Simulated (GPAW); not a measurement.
# Reflection and absorption of CaS

Oldhamite (CaS), space group Fm3̄m (No. 225), a = 5.686 Å. The response was computed with RPBE in GPAW, in the random-phase approximation with local fields, on a mesh of 16 × 16 × 16 k-points, with Lorentzian lines of 0.30 eV full width, widened afterwards by a Gaussian of 0.36 eV to dampen the ripples of the k-mesh. The curves follow from the dielectric function.

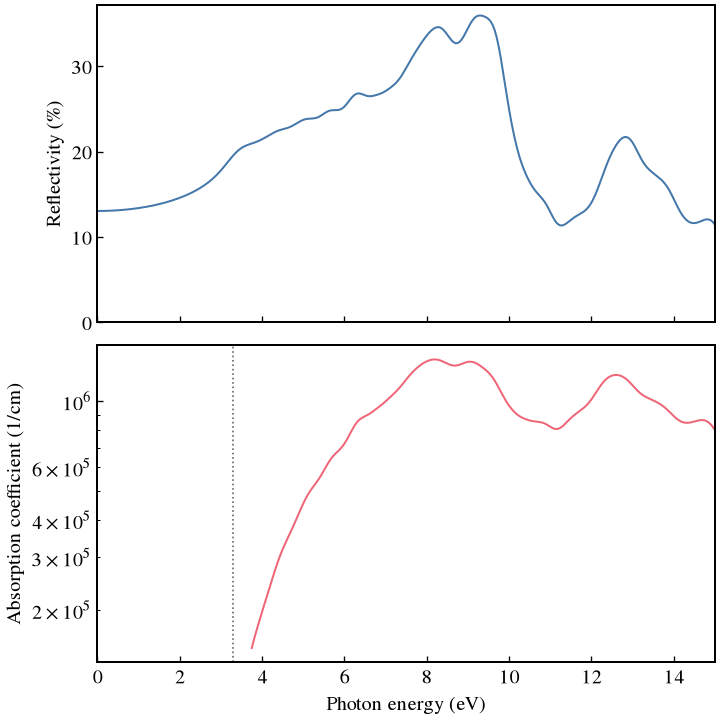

At normal incidence a surface in air reflects 14.6 % of light of 2.0 eV. The dotted line marks the smallest vertical gap on the mesh, 3.30 eV. The absorption curve is drawn from 3.7 eV on, since nearer the gap the width of the lines shapes it. At 4.5 eV the coefficient is 320000 per cm, so the intensity falls to 1/e within 31.3 nm.

Small bumps, above all near the onset, can be left over from the k-mesh. Excitons are missing, so measured absorption is stronger near its onset. The smallest gap of all, 2.50 eV on the mesh, is indirect; the weak absorption that sets in there needs phonons and is missing here. RPBE as a rule gives too small gaps, so direct absorption probably starts at a higher energy in the real crystal.

Wall times in the study that this comes from, which may hold more runs than are used here (GPAW, RPBE, CaS, 2 atoms, cutoff 400 eV), all on 1 thread of Arm Neoverse V1, shared host:

| run | k-mesh | local-field cutoff | wall time |
| --- | --- | --- | --- |
| SCF | 7×7×7 | – | 4.3 s |
| states at fixed density | 16×16×16 | – | 81 s |
| dielectric function | 16×16×16 | 30 eV | 12 s |

Each time is that of one step. Some steps read the files of earlier runs, which need not all be listed here.
